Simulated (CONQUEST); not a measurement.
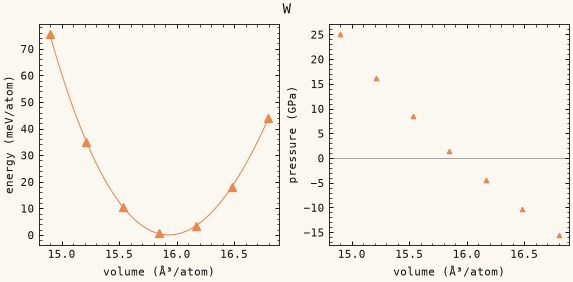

The figure shows the energy and pressure against volume for W, space group Im-3m (No. 229).

Structure:
```
W
1.0
     3.16469    0.00000    0.00000
     0.00000    3.16469    0.00000
     0.00000    0.00000    3.16469
W
2
Direct
  0.00000 0.00000 0.00000
  0.50000 0.50000 0.50000
```

Calculation (CONQUEST 1.3): DFT in numerical atomic orbitals with pseudopotentials, no spin polarisation; energies at scaled volumes of the given cell, shape and fractions fixed, counted from the fit's minimum, third-order Birch-Murnaghan fit. Level: PBEsol.

- k mesh: 7×7×7
- occupations: Fermi–Dirac
- smearing width: 0.05 eV
- potentials: PseudoDojo NC PBEsol
- program settings: basis DZP, grid points 32,32,32

> Give the fitted equation-of-state parameters.

A third-order Birch–Murnaghan fit gives V0 = 15.93 Å³/atom, B0 = 324 GPa and B′ = 3.7.

> How does the pressure vary with volume?

It falls from 25.04 GPa at volume 14.90 Å³/atom to −15.54 GPa at 16.80 Å³/atom, and changes sign near 15.93 Å³/atom.

The PBEsol equation of state behind this took 6.1 min (wall time) on one thread of Intel Xeon Platinum 8488C (Sapphire Rapids). The host was shared with other jobs, which can slow a run.
